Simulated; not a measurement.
**BF (singlet): correlated methods under varied settings**

Aim: run BF (singlet) at one geometry under a spread of methods and options, and see what each costs and gives.

The runs use an electronic-structure code, Gaussian basis; the settings change from run to run.

12 further runs of the same task are left out: 2 for a known fault of the program, 3 that didn't finish, 7 set aside as unsound or not needed.

## 1. The geometry

The geometry is a PBE0/def2-TZVP stationary point (not a proven minimum).

2 atoms, charge 0, spin multiplicity 1.

Atoms are counted from 1 here; the program's logs count them from 0.

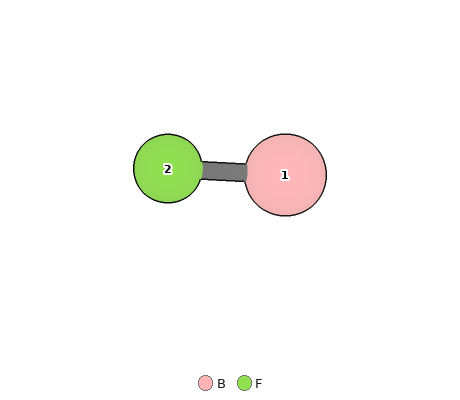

The geometry (boron pink, fluorine green); atoms are numbered from 1 in the order of the file.

## 2. BCCD(T) on RHF/def2-mTZVP

File in.yaml:

```yaml
crystal:
  periodic: [false, false, false]
  atoms:
    - {symbol: B, position_ang: [0.000000, 0.000000, 0.000000]}
    - {symbol: F, position_ang: [0.000000, 0.000000, 1.263100]}
basis:
  gaussian: {orbitals: def2-mTZVP}
magnetization: {spin_polarized: false}
correlation: {method: bccd_t, electrons: outside_noble_gas}
```

The run is started by

```
dft run in.yaml --threads 1 --pin off --events-out ev --progress --plain --max-ram 2393MiB
```

The program printed:

```text
Functional definition: HF
  name "HF"
  cite "Fock, Z. Phys. 61, 126 (1930) doi:10.1007/BF01340294"
  parent pbe
  exchange = exact_x
  correlation = 0
321 factors; integrals over basis functions are off by at most 1.4e-3 eV
mean field evaluation 1: about -3377.5615 eV, gradient 2.3e1 eV
mean field evaluation 2: about -3377.5638 eV, gradient 2.3e1 eV
mean field evaluation 4: about -3378.5140 eV, gradient 1.5e0 eV
mean field evaluation 8: about -3378.5249 eV, gradient 5.5e-4 eV
mean field evaluation 16: about -3378.5249 eV, gradient 6.6e-2 eV
mean field -3378.52494661 eV, -124.1585017414 hartree, gradient 2.2e-6 eV, S^2 0.000000; 0 other end points of the search recorded, 0 dependent functions left out
2 core orbitals not correlated: weight in the atoms' cores, before any rotation towards them, 1.000 or more for the frozen orbitals, at most 0.000 for the correlated occupied ones
reference -3378.52494661 eV, -124.1585017414 hartree; 5, 5 occupied and 31, 31 virtual orbitals, 321 factors
second order -6.95205256 eV of doubles, -0.00000000 eV of singles
cycle   1  -6.93712401 eV  change    1.5e-2 eV  update   8.6e-2
cycle   2  -7.18238110 eV  change   -2.5e-1 eV  update   3.5e-2
cycle   3  -7.27766725 eV  change   -9.5e-2 eV  update   1.9e-2
cycle   4  -7.26513108 eV  change    1.3e-2 eV  update   3.7e-3
cycle   5  -7.26586300 eV  change   -7.3e-4 eV  update   1.2e-3
cycle   6  -7.26607364 eV  change   -2.1e-4 eV  update   2.6e-4
cycle   7  -7.26596456 eV  change    1.1e-4 eV  update   8.5e-5
cycle   8  -7.26598721 eV  change   -2.3e-5 eV  update   2.1e-5
cycle   9  -7.26601601 eV  change   -2.9e-5 eV  update   6.1e-6
cycle  10  -7.26601723 eV  change   -1.2e-6 eV  update   2.1e-6
perturbative correction -0.25048597 eV, -0.0092051896 hartree
Total energy: -3386.04144981 eV, -124.4347281391 hartree
```

It took 0.33 s on 1 thread of Arm Neoverse V2, shared host.

From the report: correlation -7.5165 eV; largest double amplitude 0.09.

## 3. MP2 on RHF/cc-pVTZ

File in.yaml:

```yaml
crystal:
  periodic: [false, false, false]
  atoms:
    - {symbol: B, position_ang: [0.000000, 0.000000, 0.000000]}
    - {symbol: F, position_ang: [0.000000, 0.000000, 1.263100]}
basis:
  gaussian: {orbitals: cc-pVTZ}
magnetization: {spin_polarized: false}
correlation: {method: mp2, electrons: outside_noble_gas}
accuracy: high
scf: {lower_state_search: off}
output: {forces: true}
```

Launched as before.

The program printed:

```text
Functional definition: HF
  name "HF"
  cite "Fock, Z. Phys. 61, 126 (1930) doi:10.1007/BF01340294"
  parent pbe
  exchange = exact_x
  correlation = 0
these checks for a lower state are left out or cut short: starts, cluster_reference, orbital_swaps, neighbouring_geometries, increment
845 factors; integrals over basis functions are off by at most 3.1e-9 eV
mean field evaluation 1: about -3377.5250 eV, gradient 2.3e1 eV
mean field evaluation 2: about -3377.5276 eV, gradient 2.3e1 eV
mean field evaluation 4: about -3378.4420 eV, gradient 1.4e0 eV
mean field evaluation 8: about -3378.4525 eV, gradient 2.2e-5 eV
mean field -3378.45254784 eV, -124.1558411358 hartree, gradient 2.0e-8 eV, S^2 0.000000; 0 other end points of the search recorded, 0 dependent functions left out
2 core orbitals not correlated: weight in the atoms' cores, before any rotation towards them, 1.000 or more for the frozen orbitals, at most 0.000 for the correlated occupied ones
reference -3378.45254784 eV, -124.1558411358 hartree; 5, 5 occupied and 53, 53 virtual orbitals, 845 factors
second order -8.78312540 eV of doubles, -0.00000000 eV of singles
the calculation of the forces begins
mean field evaluation 16: about -3378.4525 eV, gradient 2.0e-8 eV
Total energy: -3387.23567324 eV, -124.4786150407 hartree
Atom 0 at     0.000000     0.000000     0.000000 Å, force    -0.000000     0.000000    -0.265435 eV/Å
Atom 1 at     0.000000     0.000000     1.263100 Å, force     0.000000    -0.000000     0.265435 eV/Å
Dipole moment:    -0.000000     0.000000     0.216369 e Å
Checks for a lower state left out: starts, cluster_reference, orbital_swaps, neighbouring_geometries, increment
```

It took 0.9 s on 1 thread of Arm Neoverse V2, shared host.

## 4. CISD/x2c-TZVPPall

File in.yaml:

```yaml
crystal:
  periodic: [false, false, false]
  atoms:
    - {symbol: B, position_ang: [0.000000, 0.000000, 0.000000]}
    - {symbol: F, position_ang: [0.000000, 0.000000, 1.263100]}
basis:
  gaussian: {orbitals: x2c-TZVPPall, point_charges: [{charge: 0.50, position_ang: [2.847, -0.925, 0.200]}]}
correlation: {active_space: {ras: {orbitals: [5, 0, 55], electrons: 10, max_holes: 2, max_particles: 2}, fixed_orbitals: true}}
accuracy: high
output: {forces: true}
```

The command is unchanged.

The program printed:

```text
Functional definition: HF
  name "HF"
  cite "Fock, Z. Phys. 61, 126 (1930) doi:10.1007/BF01340294"
  parent pbe
  exchange = exact_x
  correlation = 0
867 factors; integrals over basis functions are off by at most 3.6e-9 eV
mean field evaluation 1: about -3380.1885 eV, gradient 2.3e1 eV
mean field evaluation 2: about -3380.1902 eV, gradient 2.3e1 eV
mean field evaluation 4: about -3381.1396 eV, gradient 1.5e0 eV
mean field evaluation 8: about -3381.1513 eV, gradient 2.7e-5 eV
mean field -3381.15126435 eV, -124.2550171383 hartree, gradient 2.4e-8 eV, S^2 0.000000; 0 other end points of the search recorded, 0 dependent functions left out
reference -3381.15126435 eV, -124.2550171383 hartree; 7, 7 occupied and 55, 55 virtual orbitals, 867 factors
state -3389.64643829 eV, -124.5672090221 hartree
the calculation of the forces begins
Total energy: -3389.64643829 eV, -124.5672090221 hartree
Relativity: scalar
Atom 0 at     0.000000     0.000000     0.000000 Å, force     0.161652    -0.052521     0.237510 eV/Å
Atom 1 at     0.000000     0.000000     1.263100 Å, force    -0.145782     0.047365    -0.171717 eV/Å
Dipole moment:    -0.153950     0.050019     0.181593 e Å
```

It took 6 s on 1 thread of Arm Neoverse V2, shared host; peak memory 0.6 GiB.

From the report: 105,876 determinants.

## 5. CCSDT(Q) on RHF/cc-pVDZ

File in.yaml:

```yaml
crystal:
  periodic: [false, false, false]
  atoms:
    - {symbol: B, position_ang: [0.000000, 0.000000, 0.000000]}
    - {symbol: F, position_ang: [0.000000, 0.000000, 1.263100]}
basis:
  gaussian: {orbitals: cc-pVDZ}
magnetization: {spin_polarized: false}
hamiltonian: {pseudopotentials: {relativity: scalar}}
correlation: {method: ccsdt_q, electrons: valence, diis_vectors: 12}
scf: {omitted_lower_state_checks: [cluster_reference]}
output: {forces: true}
```

Same command.

The program printed:

```text
Functional definition: HF
  name "HF"
  cite "Fock, Z. Phys. 61, 126 (1930) doi:10.1007/BF01340294"
  parent pbe
  exchange = exact_x
  correlation = 0
these checks for a lower state are left out or cut short: cluster_reference
460 factors; integrals over basis functions are off by at most 2.3e-7 eV
mean field evaluation 1: about -3378.6741 eV, gradient 2.0e1 eV
mean field evaluation 2: about -3378.6757 eV, gradient 2.0e1 eV
mean field evaluation 4: about -3379.5081 eV, gradient 1.2e0 eV
mean field evaluation 8: about -3379.5158 eV, gradient 2.5e-4 eV
mean field -3379.51581013 eV, -124.1949153041 hartree, gradient 1.5e-6 eV, S^2 0.000000; 0 other end points of the search recorded, 0 dependent functions left out
2 core orbitals not correlated: weight in the atoms' cores, before any rotation towards them, 1.000 or more for the frozen orbitals, at most 0.000 for the correlated occupied ones
reference -3379.51581013 eV, -124.1949153041 hartree; 5, 5 occupied and 21, 21 virtual orbitals, 460 factors
second order -6.79630389 eV of doubles, -0.00000000 eV of singles
cycle   1  -6.89998454 eV  change   -1.0e-1 eV  update   9.1e-2
cycle   2  -7.21738034 eV  change   -3.2e-1 eV  update   4.9e-2
cycle   3  -7.42805475 eV  change   -2.1e-1 eV  update   2.5e-2
cycle   4  -7.40966699 eV  change    1.8e-2 eV  update   5.7e-3
cycle   5  -7.40224011 eV  change    7.4e-3 eV  update   2.7e-3
cycle   6  -7.40550079 eV  change   -3.3e-3 eV  update   8.2e-4
cycle   7  -7.40539575 eV  change    1.1e-4 eV  update   2.4e-4
cycle   8  -7.40507512 eV  change    3.2e-4 eV  update   9.2e-5
cycle   9  -7.40510418 eV  change   -2.9e-5 eV  update   2.9e-5
cycle  10  -7.40513948 eV  change   -3.5e-5 eV  update   1.0e-5
cycle  11  -7.40514370 eV  change   -4.2e-6 eV  update   3.0e-6
cycle  12  -7.40514202 eV  change    1.7e-6 eV  update   1.0e-6
cycle  13  -7.40514164 eV  change    3.8e-7 eV  update   3.0e-7
perturbative correction -0.01595624 eV, -0.0005863812 hartree
the calculation of the forces begins
Total energy: -3386.93690801 eV, -124.4676356212 hartree
Relativity: scalar
Atom 0 at     0.000000     0.000000     0.000000 Å, force    -0.000000     0.000000    -1.613547 eV/Å
Atom 1 at     0.000000     0.000000     1.263100 Å, force    -0.000000    -0.000000     1.613546 eV/Å
Dipole moment:     0.000000    -0.000000     0.207788 e Å
Checks for a lower state left out: cluster_reference
```

Wall time 9.5 s (1 thread of Arm Neoverse V2, shared host).

From the report: correlation -7.4211 eV; T1 0.017; largest double amplitude 0.12.

## 6. BCCD(T)/cc-pVTZ

File in.yaml:

```yaml
crystal:
  periodic: [false, false, false]
  atoms:
    - {symbol: B, position_ang: [0.000000, 0.000000, 0.000000]}
    - {symbol: F, position_ang: [0.000000, 0.000000, 1.263100]}
basis:
  gaussian: {orbitals: cc-pVTZ}
magnetization: {spin_polarized: false}
hamiltonian: {xc: {name: r2SCAN}}
correlation: {method: bccd_t, electrons: outside_noble_gas, diis_vectors: 1}
accuracy: high
output: {forces: true}
```

Same command.

The program printed:

```text
Functional definition: r2SCAN
  name "r2SCAN"
  cite "Furness, Kaplan, Ning, Perdew & Sun, J. Phys. Chem. Lett. 11, 8208 (2020) doi:10.1021/acs.jpclett.0c02405"
  cite "Furness, Kaplan, Ning, Perdew & Sun, J. Phys. Chem. Lett. 11, 9248 (2020) doi:10.1021/acs.jpclett.0c03077"
  parent r2scan
  parameter k0 = 0.174
  parameter k1 = 0.065
  parameter a1 = 4.9479
  exchange = r2scan_x(k0 = k0, k1 = k1, a1 = a1)
  correlation = r2scan_c
845 factors; integrals over basis functions are off by at most 3.1e-9 eV
mean field evaluation 1: about -3391.1105 eV, gradient 2.4e1 eV
mean field evaluation 2: about -3391.1120 eV, gradient 2.4e1 eV
mean field evaluation 4: about -3391.7437 eV, gradient 5.4e0 eV
mean field evaluation 8: about -3391.8039 eV, gradient 1.2e-1 eV
mean field evaluation 16: about -3391.8039 eV, gradient 2.6e-8 eV
mean field -3391.80393040 eV, -124.6464953949 hartree, gradient 3.8e-8 eV, S^2 0.000000; 0 other end points of the search recorded, 0 dependent functions left out
2 core orbitals not correlated: weight in the atoms' cores, before any rotation towards them, 1.000 or more for the frozen orbitals, at most 0.000 for the correlated occupied ones
reference -3378.12994537 eV, -124.1439857137 hartree; 5, 5 occupied and 53, 53 virtual orbitals, 845 factors
second order -9.18079151 eV of doubles, -0.24448635 eV of singles
cycle   1  -8.99806802 eV  change    4.2e-1 eV  update   9.4e-2
cycle   2  -9.26733274 eV  change   -2.7e-1 eV  update   4.5e-2
cycle   3  -9.33486668 eV  change   -6.8e-2 eV  update   1.7e-2
cycle   4  -9.37181133 eV  change   -3.7e-2 eV  update   8.8e-3
cycle   5  -9.37881147 eV  change   -7.0e-3 eV  update   4.1e-3
cycle   6  -9.38294027 eV  change   -4.1e-3 eV  update   2.4e-3
cycle   7  -9.38442577 eV  change   -1.5e-3 eV  update   1.1e-3
cycle   8  -9.38659610 eV  change   -2.2e-3 eV  update   6.7e-4
cycle   9  -9.38678001 eV  change   -1.8e-4 eV  update   3.2e-4
cycle  10  -9.38716501 eV  change   -3.9e-4 eV  update   1.9e-4
cycle  11  -9.38727907 eV  change   -1.1e-4 eV  update   9.4e-5
cycle  12  -9.38745482 eV  change   -1.8e-4 eV  update   5.7e-5
cycle  13  -9.38746080 eV  change   -6.0e-6 eV  update   2.7e-5
cycle  14  -9.38749404 eV  change   -3.3e-5 eV  update   1.7e-5
cycle  15  -9.38750511 eV  change   -1.1e-5 eV  update   8.4e-6
cycle  16  -9.38752116 eV  change   -1.6e-5 eV  update   5.1e-6
cycle  17  -9.38752065 eV  change    5.1e-7 eV  update   2.4e-6
cycle  18  -9.38752357 eV  change   -2.9e-6 eV  update   1.5e-6
cycle  19  -9.38752492 eV  change   -1.3e-6 eV  update   7.5e-7
cycle  20  -9.38752618 eV  change   -1.3e-6 eV  update   4.3e-7
cycle  21  -9.38752605 eV  change    1.3e-7 eV  update   1.7e-7
cycle  22  -9.38752622 eV  change   -1.7e-7 eV  update   1.1e-7
cycle  23  -9.38752627 eV  change   -5.1e-8 eV  update   6.0e-8
cycle  24  -9.38752637 eV  change   -1.0e-7 eV  update   3.1e-8
cycle  25  -9.38752601 eV  change    3.6e-7 eV  update   1.9e-7
cycle  26  -9.38752607 eV  change   -5.9e-8 eV  update   8.3e-8
cycle  27  -9.38752604 eV  change    3.6e-8 eV  update   3.1e-8
cycle  28  -9.38752606 eV  change   -2.0e-8 eV  update   1.7e-8
cycle  29  -9.38752605 eV  change    4.8e-9 eV  update   9.2e-9
cycle  30  -9.38752606 eV  change   -4.7e-9 eV  update   5.6e-9
cycle  31  -9.38752606 eV  change    2.6e-9 eV  update   3.1e-9
cycle  32  -9.38752606 eV  change   -2.3e-9 eV  update   1.8e-9
cycle  33  -9.38752606 eV  change   6.7e-10 eV  update   1.0e-9
perturbative correction -0.32839392 eV, -0.0120682539 hartree
the calculation of the forces begins
Total energy: -3387.84586535 eV, -124.5010391871 hartree
Atom 0 at     0.000000     0.000000     0.000000 Å, force     0.000000     0.000000    -0.459549 eV/Å
Atom 1 at     0.000000     0.000000     1.263100 Å, force    -0.000000    -0.000000     0.459549 eV/Å
Dipole moment:    -0.000000    -0.000000     0.189407 e Å
```

It took 12 s on 1 thread of Arm Neoverse V2, shared host; peak memory 0.31 GiB.

From the report: correlation -9.7159 eV; largest double amplitude 0.10.

## 7. CCSDT(Q)/B on UHF/def2-SVP

File in.yaml:

```yaml
crystal:
  periodic: [false, false, false]
  atoms:
    - {symbol: B, position_ang: [0.000000, 0.000000, 0.000000]}
    - {symbol: F, position_ang: [0.000000, 0.000000, 1.263100]}
basis:
  gaussian: {orbitals: def2-SVP}
magnetization: {spin_polarized: true, initial_magnetization: 0}
correlation: {method: ccsdt_q_b, electrons: all}
output: {forces: true}
```

Same command.

The program printed:

```text
Functional definition: HF
  name "HF"
  cite "Fock, Z. Phys. 61, 126 (1930) doi:10.1007/BF01340294"
  parent pbe
  exchange = exact_x
  correlation = 0
465 factors; integrals over basis functions are off by at most 1.1e-7 eV
mean field evaluation 1: about -3373.4437 eV, gradient 1.4e1 eV
mean field evaluation 2: about -3373.4457 eV, gradient 1.4e1 eV
mean field evaluation 4: about -3374.2818 eV, gradient 9.2e-1 eV
mean field evaluation 8: about -3374.2900 eV, gradient 3.4e-4 eV
mean field evaluation 16: about -3373.1636 eV, gradient 5.4e0 eV
mean field -3374.29001054 eV, -124.0028707113 hartree, gradient 2.6e-6 eV, S^2 0.000000; 2 other end points of the search recorded, 0 dependent functions left out
reference -3374.29001054 eV, -124.0028707113 hartree; 7, 7 occupied and 21, 21 virtual orbitals, 465 factors
second order -6.82181281 eV of doubles, -0.00000000 eV of singles
cycle   1  -6.91532262 eV  change   -9.4e-2 eV  update   9.0e-2
cycle   2  -7.21183452 eV  change   -3.0e-1 eV  update   4.9e-2
cycle   3  -7.42565662 eV  change   -2.1e-1 eV  update   2.4e-2
cycle   4  -7.41524232 eV  change    1.0e-2 eV  update   5.7e-3
cycle   5  -7.40640774 eV  change    8.8e-3 eV  update   2.6e-3
cycle   6  -7.40869877 eV  change   -2.3e-3 eV  update   7.5e-4
cycle   7  -7.40883789 eV  change   -1.4e-4 eV  update   2.4e-4
cycle   8  -7.40860258 eV  change    2.4e-4 eV  update   8.7e-5
cycle   9  -7.40861684 eV  change   -1.4e-5 eV  update   2.8e-5
cycle  10  -7.40864216 eV  change   -2.5e-5 eV  update   9.4e-6
cycle  11  -7.40863322 eV  change    8.9e-6 eV  update   2.9e-6
cycle  12  -7.40863532 eV  change   -2.1e-6 eV  update   1.1e-6
cycle  13  -7.40863472 eV  change    6.0e-7 eV  update   4.4e-7
cycle  14  -7.40863463 eV  change    9.1e-8 eV  update   1.4e-7
perturbative correction -0.01304371 eV, -0.0004793476 hartree
the calculation of the forces begins
Total energy: -3381.71168887 eV, -124.2756123596 hartree
Atom 0 at     0.000000     0.000000     0.000000 Å, force     0.000000    -0.000000    -0.523743 eV/Å
Atom 1 at     0.000000     0.000000     1.263100 Å, force     0.000000    -0.000000     0.523743 eV/Å
Dipole moment:     0.000000     0.000000     0.214606 e Å
```

Run time: 2 min. Hardware: 1 thread of Arm Neoverse V2, shared host; peak memory 1.7 GiB.

From the report: ⟨S²⟩ of the determinant 0.000 (pure singlet: 0.00); correlation -7.4217 eV; T1 0.014; largest double amplitude 0.12.

## 8. All runs side by side

Where basis and cores are those of an earlier RCCSDT(Q)/cc-pVTZ run (-3387.8875 eV), and the state is the same kind, the miss against it is given.

```tsv
level	correlated	functions	energy (eV)	from RCCSDT(Q) (meV)	time
BCCD(T) on RHF/def2-mTZVP	outside noble gas	38	-3386.0414		0.33 s
MP2 on RHF/cc-pVTZ	outside noble gas	60	-3387.2357	651.8	0.9 s
CISD/x2c-TZVPPall (beside a point charge)	valence	62	-3389.6464		6 s
CCSDT(Q) on RHF/cc-pVDZ (relativity set)	valence	28	-3386.9369		9.5 s
BCCD(T)/cc-pVTZ (on r2SCAN orbitals)	outside noble gas	60	-3387.8459	41.6	12 s
CCSDT(Q)/B on UHF/def2-SVP	all	28	-3381.7117		2 min
```

## 9. Summary of results

| quantity | value |
| --- | --- |
| runs | 6 |
| quickest | BCCD(T) on RHF/def2-mTZVP, 0.33 s |
| slowest | CCSDT(Q)/B on UHF/def2-SVP, 2 min |

Total energies in different bases, with other cores or another treatment of relativity can't be set against each other. CCSDT(Q)/B on UHF/def2-SVP took 361 times as long as BCCD(T) on RHF/def2-mTZVP; the jobs differ in more than the method. Among the correlated runs with a miss given, it spans +42 to +652 meV. Cores frozen from Kohn-Sham orbitals shift the total energy.
